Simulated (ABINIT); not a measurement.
# A GW chain in ABINIT: BeS (F-43m), part 3 of 3

Wanted: ground state, empty states, screening and self-energy for BeS (F-43m).

ABINIT 10.8.3.22 (patched build); PBE and many-body steps on it, plane waves. Known limits of the many-body steps: not at the basis limit; coarse k mesh.

So far. Step 4 (Empty states on the mesh, 4×4×4 mesh, 34 bands): On this mesh the gap is 3.114 eV. Step 5 (Screening, 4×4×4 mesh, 30 bands, screening to 119.7 eV): Local fields lower ε∞ by 14 %. On a Γ-centred mesh this coarse the value itself is usually too large, while a short band sum pulls it down.

The database entry behind the starting cell differs from later determinations by our own check (0.1 to 0.3 % short, probably kX units), so it need not match the best structure at ambient conditions.

## Step 6: Self-energy, 4×4×4 mesh, 30 bands, screening to 119.7 eV

The self-energy is evaluated for the states that the input lists, and the levels follow from it, in one-shot runs by the linearised quasiparticle equation.

This step: G0W0 on PBE, plane waves, norm-conserving pseudopotentials.

Input file run.abi:

```
acell 3*1.0 Angstrom
rprim 
  0.000000000000 2.425000000000 2.425000000000
  2.425000000000 0.000000000000 2.425000000000
  2.425000000000 2.425000000000 -0.000000000000
ntypat 2
znucl 4 16
natom 2
typat 1 2
xred 
  0.000000000000 0.000000000000 0.000000000000
  0.250000000000 0.250000000000 0.250000000000
pp_dirpath "pseudos"
pseudos "Be.upf, S.upf"
ecut 38
ngkpt 4 4 4
nshiftk 1
shiftk 0 0 0
kptopt 1
chksymbreak 0
istwfk *1
occopt 1
irdwfk 1
optdriver 4
nband 30
gwcalctyp 0
ecutsigx 38
symsigma 1
nkptgw 2
kptgw 
  0.0000000000 0.0000000000 0.0000000000
  0.5000000000 0.5000000000 0.0000000000
bdgw 
  3 8
  4 7
ecuteps 4.4
irdscr 1
ppmodel 1
indata_prefix "in"
outdata_prefix "out"
tmpdata_prefix "tmp"
```

Command:

```bash
abinit run.abi > log
```

Numbers of over 12 decimals in the logs are rounded to 6 here.

The log of the run:

```text
.Version 10.8.3.22 of ABINIT. v10.8.2 released Aug 2026.

 Symmetries : space group F-4 3 m (#216); Bravais cF (face-center cubic)
[... echo of the input left out ...]
== DATASET  1 ==================================================================
-   mpi_nproc: 1, omp_nthreads: -1 (-1 if OMP is not activated)

--- !DatasetInfo
iteration_state: {dtset: 1, }
dimensions: {natom: 2, nkpt: 8, mband: 30, nsppol: 1, nspinor: 1, nspden: 1, mpw: 2180, }
cutoff_energies: {ecut:  38.0, pawecutdg:  -1.0, }
electrons: {nelect:   1.00000000E+01, charge:   0.00000000E+00, occopt:   1.00000000E+00, tsmear:   1.00000000E-02, }

 SIGMA: Calculation of the GW corrections

 Based on a program developped by R.W. Godby, V. Olevano, G. Onida, and L. Reining.
 Incorporated in ABINIT by V. Olevano, G.-M. Rignanese, and M. Torrent.
.Using double precision arithmetic ; gwpc =  8

[... cell and pseudopotentials left out ...]
--------------------------------------------------------------------------------

 ==== K-mesh for the wavefunctions ====
 Number of points in the irreducible wedge :     8
[... list of points left out ...]
 Together with 24 symmetry operations and time-reversal symmetry
 yields    64 points in the full Brillouin Zone.

 ==== Q-mesh for screening function ====
 Number of points in the irreducible wedge :     8
[... list of points left out ...]
 Together with 24 symmetry operations and time-reversal symmetry
 yields    64 points in the full Brillouin Zone.

 vcoul_init : cutoff-mode = AUXILIARY_FUNCTION
 q-points for optical limit:   1
     1)      0.000010    0.000020    0.000030
 setmesh: FFT mesh size selected  =    36x   36x   36
          total number of points  =        46656

 Number of electrons calculated from density =   10.0000; Expected =   10.0000
 average of density, n =  0.051956
 r_s =    1.6625
 omega_plasma =   21.9874 [eV]

 === KS Band Gaps ===
  >>>> For spin  1
   Minimum direct gap =   5.6639 [eV], located at k-point      :   0.0000  0.0000  0.0000
   Fundamental gap    =   3.1135 [eV], Top of valence bands at :   0.0000  0.0000  0.0000
                                       Bottom of conduction at :   0.5000  0.5000  0.0000
 SIGMA fundamental parameters:
 PLASMON POLE MODEL  1
 number of plane-waves for SigmaX                 2109
 number of plane-waves for SigmaC and W             65
 number of plane-waves for wavefunctions          2109
 number of bands                                    30
 number of independent spin polarizations            1
 number of spinorial components                      1
 number of k-points in IBZ                           8
 number of q-points in IBZ                           8
 number of symmetry operations                      24
 number of k-points in BZ                           64
 number of q-points in BZ                           64
 number of frequencies for dSigma/dE                 9
 frequency step for dSigma/dE [eV]                0.25
 number of omega for Sigma on real axis              0
 max omega for Sigma on real axis  [eV]           0.00
 zcut for avoiding poles [eV]                     0.10

 EPSILON^-1 parameters (SCR file):
 dimension of the eps^-1 matrix on file             65
 dimension of the eps^-1 matrix used                65
 number of plane-waves for wavefunctions          2109
 number of bands                                    30
 number of q-points in IBZ                           8
 number of frequencies                               2
 number of real frequencies                          1
 number of imag frequencies                          1

 matrix elements of self-energy operator (all in [eV])

 Perturbative Calculation

--- !SelfEnergy_ee
iteration_state: {dtset: 1, }
kpoint     : [   0.000,    0.000,    0.000, ]
spin       : 1
KS_gap     :    5.664
QP_gap     :    7.448
Delta_QP_KS:    1.784
data: !SigmaeeData |
     Band     E0 <VxcDFT>   SigX SigC(E0)      Z dSigC/dE  Sig(E)    E-E0       E
        3   3.822 -13.734 -16.694   2.208   0.799  -0.252 -14.334  -0.601   3.221
        4   3.822 -13.734 -16.694   2.208   0.799  -0.252 -14.334  -0.601   3.221
        5   3.822 -13.734 -16.694   2.208   0.799  -0.252 -14.334  -0.601   3.221
        6   9.486 -11.063  -5.752  -3.860   0.815  -0.227  -9.880   1.183  10.669
        7   9.486 -11.063  -5.752  -3.860   0.815  -0.227  -9.880   1.183  10.669
        8   9.486 -11.063  -5.752  -3.860   0.815  -0.227  -9.880   1.183  10.669

--- !SelfEnergy_ee
iteration_state: {dtset: 1, }
kpoint     : [   0.500,    0.500,    0.000, ]
spin       : 1
KS_gap     :    5.752
QP_gap     :    7.229
Delta_QP_KS:    1.477
data: !SigmaeeData |
     Band     E0 <VxcDFT>   SigX SigC(E0)      Z dSigC/dE  Sig(E)    E-E0       E
        4   1.183 -12.598 -16.427   2.789   0.788  -0.268 -13.418  -0.820   0.364
        5   1.183 -12.598 -16.427   2.789   0.788  -0.268 -13.418  -0.820   0.364
        6   6.935  -9.342  -5.026  -3.521   0.827  -0.209  -8.684   0.658   7.593
        7   8.740 -10.497  -5.690  -3.654   0.821  -0.218  -9.550   0.947   9.687

== END DATASET(S) ==============================================================
================================================================================

 -outvars: echo values of variables after computation  --------
           etotal      0.0000000000E+00
            nband          30
             nkpt           8
          spgroup         216
 [... the other variables as echoed above ...]

 Calculation completed.
```

This step gave:

```
G0W0 gap on the points computed              : 4.372 eV
starting gap on the mesh                     : 3.114 eV
k of the valence top                         : 0, 0, 0
k of the conduction bottom                   : 0.5, 0.5, 0
Z at the valence top                         : 0.799
Z at the conduction bottom                   : 0.827
least direct G0W0 gap on the computed points : 7.229 eV
```

The gap on the mesh goes from 3.11 eV to 4.37 eV, a correction of +1.26 eV.

Limits: finite bands, cutoff and mesh; coarse k mesh. v1 is the top filled band, c1 the lowest empty one. The levels before and after the correction (eV, zero at the valence-band top of each column):

|  | conduction bottom | valence top |
| --- | --- | --- |
| Kohn-Sham | 3.11 | 0.00 |
| G0W0 | 4.37 | 0.00 |

|  | level | energy (eV) |
| --- | --- | --- |
| Kohn-Sham | Γ v3-v1 | 0.000 |
| Kohn-Sham | Γ c1-c3 | 5.664 |
| Kohn-Sham | (0.5 0.5 0) v2-v1 | -2.638 |
| Kohn-Sham | (0.5 0.5 0) c1 | 3.114 |
| Kohn-Sham | (0.5 0.5 0) c2 | 4.918 |
| G0W0 | Γ v3-v1 | 0.000 |
| G0W0 | Γ c1-c3 | 7.448 |
| G0W0 | (0.5 0.5 0) v2-v1 | -2.857 |
| G0W0 | (0.5 0.5 0) c1 | 4.372 |
| G0W0 | (0.5 0.5 0) c2 | 6.466 |

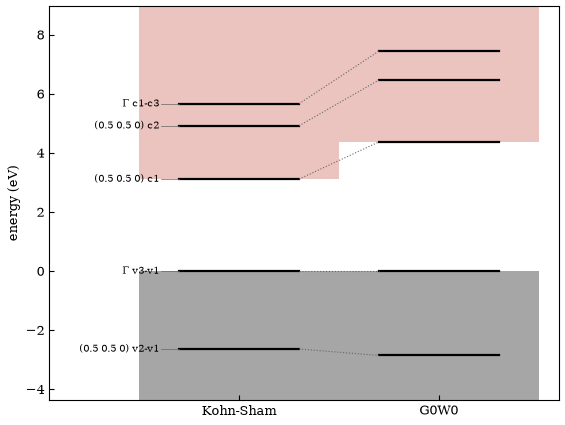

Levels before and after the correction. Shaded: valence and conduction bands.

## Step 8: Outcome

```yaml
pbe_gap: 3.11 eV, indirect
g0w0_gap_on_the_mesh: 4.37 eV
gw_settings: 4×4×4 mesh, 30 bands, screening to 119.7 eV, Godby-Needs plasmon pole
known_limits: not at the basis limit; coarse k mesh
```

In words: G0W0 moves the gap on the mesh from 3.11 eV to 4.37 eV (+1.26 eV), with Z of 0.80 and 0.83 at the edges. Local fields lower the RPA ε∞ on this mesh from 6.63 to 5.73; a Γ-centred mesh this coarse tends to raise both, most where the direct gap is narrow, while a short band sum lowers them. Only 2 of the mesh's irreducible points were corrected, so a valley elsewhere could overtake. Bands and cutoff are finite, so the gap is not at the basis limit. The miss can reach some tenths of an eV and take either sign; the mesh is an error of its own. In the G0W0 run levels were corrected at 2 k points alone, so a gap called «on the mesh» is the least over those, and an edge elsewhere would be missed. The 4×4×4 mesh is coarse for this cell, which bears on the long-range parts of exchange and screening.

[Paths, hosts, dates, memory and timing lines, banners, echoed tables and standing remarks are left out of the program output.]

[Logs are printed without paths, hosts, clocks, repeated set-up lines and the standing remarks that a program may print on its own settings, such as how far it seeks lower states.]

[Runs of the session that timed out or met a known fault of the program may be left out.]

[Hosts, paths, dates, database ids (printed as entryN), source tags and the programs' standing remarks are cut or masked in the printed files.]

[G0W0 gaps are taken among the corrected bands and points alone; a level outside them can change the order at an edge.]

[Where the unnamed code stands beside ABINIT at settings called matched, ABINIT's density can come from a denser mesh and the files from another edition; pairs whose starting gaps differed by over 0.03 eV were left out, so agreement reads better than it is.]
